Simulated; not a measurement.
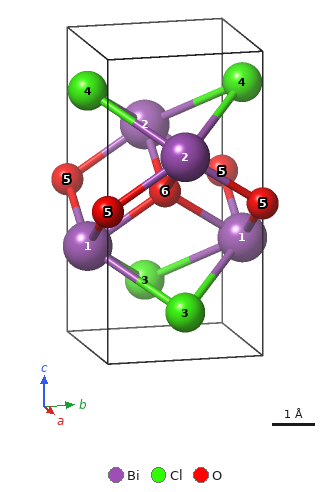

Fig. 1: The input geometry (ball-and-stick view of the cell of the calculation, seen slightly off an axis; atoms are numbered from 1 in the order of the input). An atom can appear more than once, as a periodic image.

Band-structure calculation, with input and output: BiClO

The run: band-structure calculation of BiClO (P4/nmm, 6 atoms in the cell). Method and program: DFT r2SCAN, scalar-relativistic, plane waves, PAW, no spin polarisation.

The structure derives from an entry of the Crystallography Open Database. Figures and captions count atoms from 1; the log counts them from 0 in places.

Log:
```
scf.n_extra_bands = 15 over 28 filled bands (N_el = 56.0): the run solves 43 bands
Engine: dft, aarch64-unknown-linux-gnu
Pseudopotentials: kind: paw
Pseudopotential: Bi, paw, valence charge 15, recommended cutoff 500 eV (meta_gga), Bi.paw
Pseudopotential: Cl, paw, valence charge 7, recommended cutoff 500 eV (meta_gga), Cl.paw
Pseudopotential: O, paw, valence charge 6, recommended cutoff 500 eV (meta_gga), O.paw
Functional definition: r2SCAN
  parameter k0 = 0.174
  parameter k1 = 0.065
  parameter a1 = 4.9479
  exchange = r2scan_x(k0 = k0, k1 = k1, a1 = a1)
  correlation = r2scan_c
Crystal: 6 atoms, lattice volume = 114.919 Å³
Basis set: ecut = 500 eV, 2907 PW (Γ), exchange–correlation on 120×120×240 points (64 copies of the dense FFT grid, shifted against one another)
Bands: 43, of which v1, the nominal top of the filled ones, is band 28 counted from 1 (27 counted from 0)
Symmetry: 16 space group operations
Space group: P4/nmm (ITA 129), of the structure as read, at distance tolerance 4.9e-5 Å
k-points: 30 of 144
Non-local potential: Bi, projectors of the file, l = 0: 2, l = 1: 2, l = 2: 2, l = 3: 2
Non-local potential: Cl, projectors of the file, l = 0: 2, l = 1: 2, l = 2: 2
Non-local potential: O, projectors of the file, l = 0: 2, l = 1: 2, l = 2: 1
PAW form: soft (Blöchl's): semilocal exchange-correlation on the pseudo side does not see the compensation charge
PAW frozen core: Bi, regenerated for the run's functional (the file was generated under x = pbe(κ = 0.804, μ = 0.2195149727645171), c = pbe(β = 0.06672455060314922))
PAW frozen core: Cl, regenerated for the run's functional (the file was generated under x = pbe(κ = 0.804, μ = 0.2195149727645171), c = pbe(β = 0.06672455060314922))
PAW frozen core: O, regenerated for the run's functional (the file was generated under x = pbe(κ = 0.804, μ = 0.2195149727645171), c = pbe(β = 0.06672455060314922))
PAW one-centre angular grid: Bi, 590 points (default); XC on 160 Gauss nodes
PAW one-centre angular grid: Cl, 302 points (default); XC on 160 Gauss nodes
PAW one-centre angular grid: O, 302 points (default); XC on 160 Gauss nodes
Initial density: superposition of atomic densities (neutral atoms: chi_scale 0, normalization atom), corrected by the library's trained network
Initial wavefunctions: pseudopotential atomic-orbital guess
Functional: x = r2scan, c = r2scan; τ floored in thin density (d = 2e-4 eV/Å³)
SCF iter   1: F=—  HF=-28129.529237 eV  |F-HF|=—  |Δ(HF+E_count)|=         —  Δρ=7.09e-3  dr2=5.55e-2  dr2_τ=1.25e-1  ethr=1.77e-3  ⟨swp⟩=7.0  Hψ=6169  notcnv=0  defer=90
preconditioner: auto → Resta (q_TF=auto, 2.420 Å⁻¹)  ε∞=2.4  [insulator: Δε(μ)=3.070 eV  Ē_g=21.528 eV  σ=0.020 eV  W_gap=1.00  n_scr=28 (ndim 8)  ℏωp=25.9 eV  f_vac=0.016  D(μ)=0.00/eV (n_scr^D=0)  ε∞_Penn≈2.4]
SCF iter   2: F=—  HF=-28129.602564 eV  |F-HF|=—  |Δ(HF+E_count)|=   7.33e-2  Δρ=4.02e-3  dr2=9.90e-3  dr2_τ=1.75e-3  ethr=9.91e-5  ⟨swp⟩=2.1  Hψ=2251  notcnv=0  defer=272
SCF iter   3: F=—  HF=-28129.603042 eV  |F-HF|=—  |Δ(HF+E_count)|=   4.78e-4  Δρ=1.68e-3  dr2=2.77e-3  dr2_τ=1.91e-4  ethr=1.77e-5  ⟨swp⟩=2.9  Hψ=1753  notcnv=0  defer=272
SCF iter   4: F=—  HF=-28129.603045 eV  |F-HF|=—  |Δ(HF+E_count)|=   2.88e-6  Δρ=4.61e-4  dr2=3.21e-4  dr2_τ=2.06e-5  ethr=4.94e-6  ⟨swp⟩=2.0  Hψ=1610  notcnv=0  defer=272
SCF iter   5: F=—  HF=-28129.603008 eV  |F-HF|=—  |Δ(HF+E_count)|=   3.71e-5  Δρ=7.87e-5  dr2=3.71e-6  dr2_τ=4.55e-7  ethr=5.74e-7  ⟨swp⟩=2.4  Hψ=1371  notcnv=0  defer=272
SCF iter   6: F=—  HF=-28129.603004 eV  |F-HF|=—  |Δ(HF+E_count)|=   3.17e-6  Δρ=2.06e-5  dr2=4.19e-7  dr2_τ=3.34e-8  ethr=6.63e-9  ⟨swp⟩=2.0  Hψ=1782  notcnv=0  defer=272
SCF iter   7: F=-28129.603004 eV  HF=-28129.603004 eV  |F-HF|=2.08e-8  |Δ(HF+E_count)|=   5.90e-8  Δρ=5.06e-6  dr2=3.28e-8  dr2_τ=3.01e-9  ethr=1.79e-10  ⟨swp⟩=16.8  Hψ=11361  notcnv=0
SCF 1 converged in 7 iterations: F = -28129.603004 eV  dr2 = 3.28e-8
  greatest PAW one-centre occupation: 0.990 electrons in one spin orbital (limit 2), on the Bi atom at site 1 (counted from 0), in its partial waves of l = 2
```

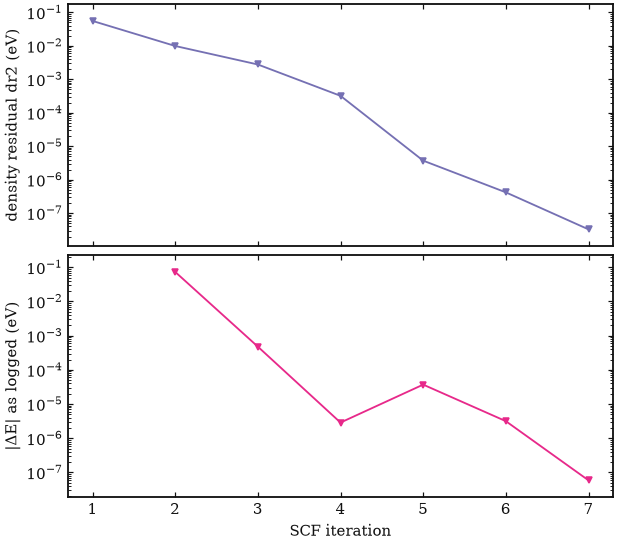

Fig. 2: Convergence of the self-consistent field: density residual dr2 and size of the energy change against the SCF iteration. The residual falls at every step.

```
NSCF: frozen V_eff on 129 k-points
NSCF: frozen V_eff on 60 k-points
SCF converged after 7 iterations
Free energy (F): -28129.603004 eV
Harris-Foulkes:  -28129.603004 eV  (|F-HF|=2.08e-8)
Internal energy: -28129.603004 eV  (E = F + TS)
E sigma→0 (E₀):  -28129.603004 eV
Fermi energy:    8.586130 eV
--- Per-component energies (eV) ---
  E_band       = -264.654361
  E_kinetic    = 1274.201633
  E_local      = -5015.754558  (includes V_loc(G=0)·N_el)
  E_nonlocal   = 1283.514516
  E_hartree    = 1798.494384
  E_xc         = -639.692275
  E_vxc        = -795.845265  (∫ρ·V_xc dr)
  E_paw        = -23029.660868  (= ΣΔE_a)
  E_vpaw       = -656.019192  (= ΣTr[D̂ρ^β])
  E_aug_tail   = 0.001332  (compensation charges beyond the density's cutoff)
  E_vtau       = 48.254987  (kinetic-family band-sum trace: ∫τ·v_τ [+ j·A + Jᵃ·Aᵃ] dr)
  E_ewald      = -3802.121567
  E_core_change = 1.414399  (= ΣΔE_core)
  E_smearing   = -0.000000  (= −TS)
  E_closure    = 0.000000  (closes the sum)
  Σ components = -28129.603004   (vs F -28129.603004, Δ=0.00e0)
--- Forces (eV/Å), atoms counted from 1 ---
  atom   1  Bi     0.00000000     0.00000000     0.00113093
  atom   2  Bi     0.00000000     0.00000000    -0.00113093
  atom   3  Cl     0.00000000     0.00000000     0.00016944
  atom   4  Cl     0.00000000     0.00000000    -0.00016944
  atom   5  O      0.00000000     0.00000000     0.00000000
  atom   6  O      0.00000000     0.00000000    -0.00000000
  max |Σ_I F_I| component: 2.78e-17 eV/Å
--- Stress (GPa, compression-positive) ---
       -0.004342       0.000000       0.000000
        0.000000      -0.004342       0.000000
        0.000000       0.000000      -0.006050
  P = ⅓ Tr σ = -0.0049 GPa (-0.049 kbar)
--- Band table (eV; the first three rows and the last of 30) ---
  k-point 0: bands = ["-15.6543", "-15.4115", "-15.4087", "-15.4087", "-15.3998", "-15.3680", "-15.3562", "-15.3385", "-15.3385", "-15.3299", "-12.3342", "-9.8299", "-7.0949", "-6.8807", "-2.2672", "0.2227", "2.4971", "2.4971", "5.2537", "5.3293", "5.4913", "5.4913", "5.7290", "5.7290", "5.9638", "5.9638", "6.2562", "6.2809", "10.5149", "11.1578", "12.9449", "12.9449", "14.8363", "14.8363", "15.1425", "16.8213", "17.1050", "17.7935", "20.0161", "20.0161", "20.4045", "21.4620", "21.7088"]
  k-point 1: bands = ["-15.6543", "-15.4116", "-15.4087", "-15.4087", "-15.3997", "-15.3681", "-15.3562", "-15.3386", "-15.3386", "-15.3299", "-12.3331", "-9.8299", "-7.1985", "-6.7728", "-2.2338", "0.1435", "2.5069", "2.5069", "5.1331", "5.3289", "5.3431", "5.3431", "5.7339", "5.7339", "6.1125", "6.1125", "6.4217", "6.4879", "10.3099", "10.8562", "12.9362", "12.9362", "14.7953", "14.7953", "15.2895", "16.5548", "17.6384", "18.4547", "20.0913", "20.0913", "20.4680", "20.8478", "21.2405"]
  k-point 2: bands = ["-15.6543", "-15.4116", "-15.4086", "-15.4086", "-15.3997", "-15.3681", "-15.3562", "-15.3387", "-15.3387", "-15.3299", "-12.3321", "-9.8299", "-7.2648", "-6.7022", "-2.1984", "0.0635", "2.5170", "2.5170", "5.0401", "5.2386", "5.2386", "5.3285", "5.7352", "5.7352", "6.2211", "6.2211", "6.5978", "6.6784", "10.1149", "10.5471", "12.9274", "12.9274", "14.7546", "14.7546", "15.5209", "16.2138", "18.5236", "19.2515", "20.0885", "20.1744", "20.1744", "20.5620", "21.0357"]
  k-point 29: bands = ["-15.6304", "-15.6304", "-15.3922", "-15.3922", "-15.3428", "-15.3428", "-15.3369", "-15.3369", "-15.3351", "-15.3351", "-10.6261", "-10.6261", "-6.5177", "-6.5177", "-2.7734", "-2.7734", "2.5280", "2.5280", "4.2484", "4.2484", "4.7556", "4.7556", "5.3446", "5.3446", "5.7848", "5.7848", "6.3348", "6.3348", "12.0160", "12.0160", "13.5735", "13.5735", "14.1603", "14.1603", "18.4002", "18.4002", "18.7955", "18.7955", "21.1964", "21.1964", "21.2056", "21.2056", "23.4769"]
--- Löwdin populations: 6 sites ---
  site symbol       q [e]
     0     Bi     13.5642
     1     Bi     13.5642
     2     Cl      7.4836
     3     Cl      7.4836
     4      O      6.8369
     5      O      6.8369
  spilling = 0.004119 (of n_electrons = 56.000000)
--- Bader charges: 6 sites ---
  site symbol  charge [e]  shift [e]
     0     Bi      1.9423     0.0012
     1     Bi      1.9423     0.0012
     2     Cl     -0.7034     0.0000
     3     Cl     -0.7034     0.0000
     4      O     -1.2389     0.0012
     5      O     -1.2389     0.0012
  estimated error of the sums over rays = 3.1e-4 e
```

File populations.tsv:
```
# site	symbol	l	j	q
# orbitals = lowdin
# n_electrons = 56.000000
# spilling = 0.004119
0	Bi	0_6S	-	1.927044
0	Bi	1_6P	-	1.640195
0	Bi	2_5D	-	9.996914
1	Bi	0_6S	-	1.927044
1	Bi	1_6P	-	1.640195
1	Bi	2_5D	-	9.996914
2	Cl	0_3S	-	1.935252
2	Cl	1_3P	-	5.548337
3	Cl	0_3S	-	1.935252
3	Cl	1_3P	-	5.548337
4	O	0_2S	-	1.818420
4	O	1_2P	-	5.018493
5	O	0_2S	-	1.818420
5	O	1_2P	-	5.018493
```

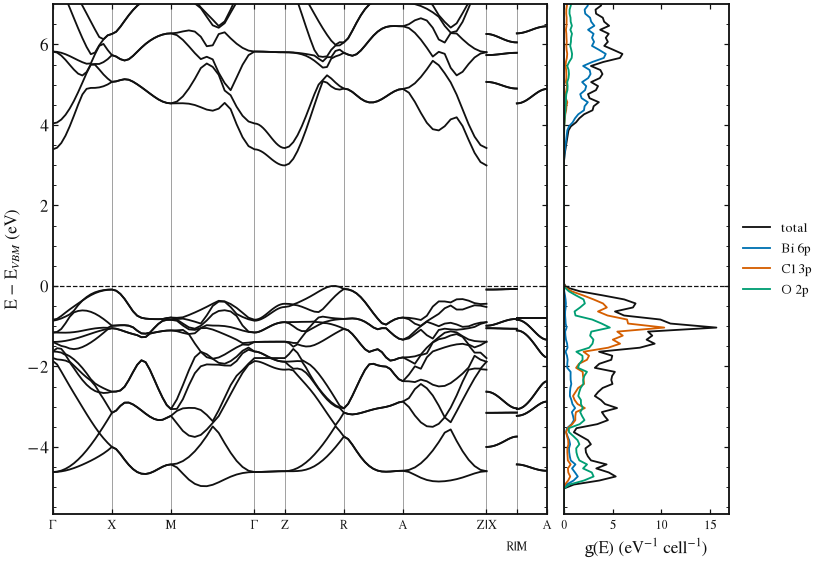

Fig. 3: Band structure along Γ–X–M–Γ–Z–R–A–Z|X–R|M–A and density of states (projected on Löwdin-orthogonalised atomic shells), with energies from the valence-band top. There is a gap of 3.00 eV on this path, indirect, from between Z and R to Z.

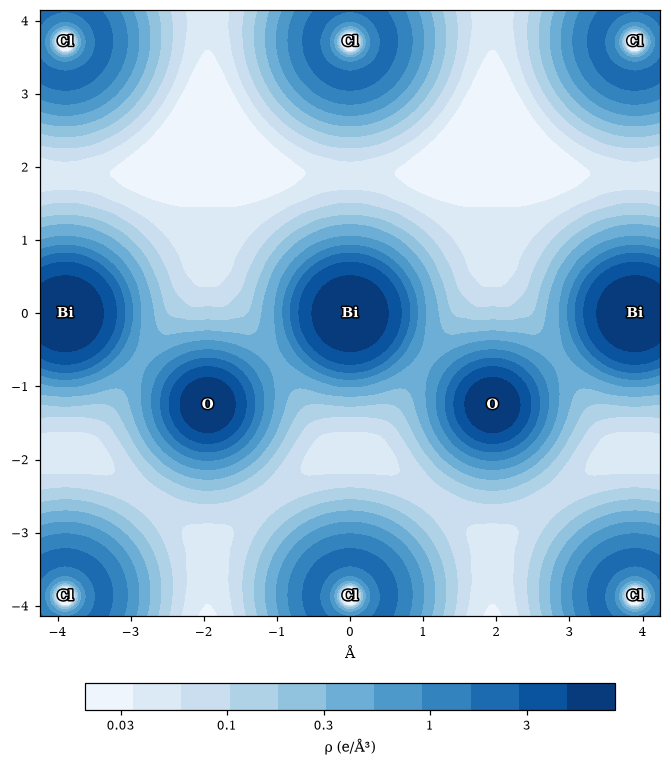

Fig. 4: Valence pseudo-density on the (100) plane of the conventional cell. Atoms in the plane: Bi, Cl and O. Bi–O (2.32 Å): ρ at the midpoint is about 0.48 e/Å³. Away from the nuclei the density in this plane falls to 0.01 e/Å³ at its lowest. Core electrons are frozen (PAW), so the fields are smoothed inside the atomic spheres.

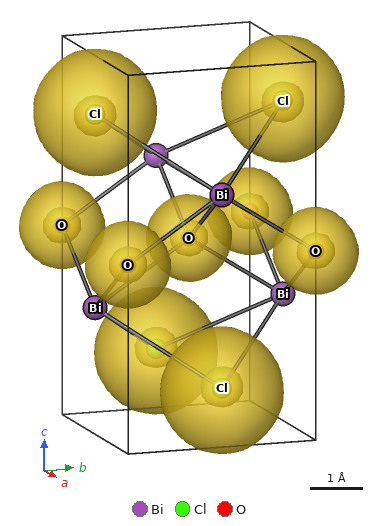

Fig. 5: Isosurface of the electron localisation function at 0.7 (yellow), seen slightly off an axis. Core shells and regions of very low density are left out. Sticks mark near contacts. The outline is the cell set on symmetry axes. Along the contacts the grid gives the following. Bi–O (2.32 Å): the ELF peaks at about 0.85 in the valence shell of O, 0.6 Å from its nucleus, and drops to about 0.20 between the two atoms. Bi–Cl (3.07 Å): the ELF peaks at about 0.85 in the valence shell of Cl, 0.8 Å from its nucleus, and drops to about 0.15 between the two atoms (ionic bonding with no shared pair).

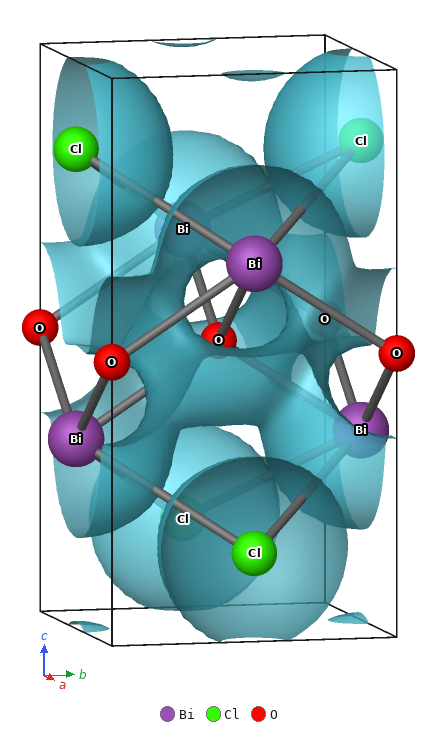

Fig. 6: Isosurface of the valence electron density at 0.2 e/Å³ (cyan), seen slightly off an axis. Sticks mark near contacts. The outline is the cell set on symmetry axes. At this value the density is joined into sheets; it holds about 90 % of the electrons treated as valence (semicore included). It is pinched off along the Bi–Cl (3.07 Å) contacts. On the grid the lowest density along these lines, outside the cores, is 0.47 e/Å³ (Bi–O, 2.32 Å) and 0.17 e/Å³ (Bi–Cl, 3.07 Å).

The run was set up as follows.

Input file:
```yaml
crystal:
  lattice:
    - [3.89384154, 0.0, 0.0]
    - [0.0, 3.89384154, 0.0]
    - [0.0, 0.0, 7.5794116804]
  atoms:
    - { symbol: Bi, position: [0.5, 0.0, 0.3342661948] }
    - { symbol: Bi, position: [0.0, 0.5, 0.6657338052] }
    - { symbol: Cl, position: [0.0, 0.5, 0.1553657731] }
    - { symbol: Cl, position: [0.5, 0.0, 0.8446342269] }
    - { symbol: O, position: [0.0, 0.0, 0.5] }
    - { symbol: O, position: [0.5, 0.5, 0.5] }
basis:
  ecutwfc: 500
kpoints:
  mp_grid: { grid: [6, 6, 4] }
  band_path:
    path:
      - [[0.0, 0.0, 0.0], [0.0, 0.5, 0.0], [0.5, 0.5, 0.0], [0.0, 0.0, 0.0], [0.0, 0.0, 0.5], [0.0, 0.5, 0.5], [0.5, 0.5, 0.5], [0.0, 0.0, 0.5]]
      - [[0.0, 0.5, 0.0], [0.0, 0.5, 0.5]]
      - [[0.5, 0.5, 0.0], [0.5, 0.5, 0.5]]
    npoints: 14
hamiltonian:
  xc: r2scan
scf:
  occupations: { method: gaussian, width: 0.02 }
  n_extra_bands: 15
output:
  forces: true
  stress: true
  eigenvalues: true
  populations: true
  dos: { projected: true, de: 0.02, nscf_kmesh: { grid: [9, 9, 6] } }
  bader: true
  write_density: true
  write_potential: true
  elf: true
  volumetric_format: npy
```

Run as:
```bash
dft run input.yaml --threads 4 --pin off --max-ram 10240MiB --backend cpu --events-out ev --progress --plain --runs-dir out
```

Key numbers:

- outcome: converged
- space group (tolerance 0.01 Å): P4/nmm (129)
- electrons treated: 56
- free energy: −28129.6030 eV
- Fermi energy: 8.586 eV
- gap on the k-point mesh: 3.06 eV
- gap on the band path: 2.99 eV
- pressure: 0.00 GPa
- largest force (length of the vector): 0.001 eV/Å
- hardware: 4 threads of Arm Neoverse N1, 98 GiB of memory available, shared host
- wall time: 46 s (CPU time 3 min)
- peak memory: 0.86 GiB

Remarks:

Spin–orbit coupling is left out, which matters for Bi.
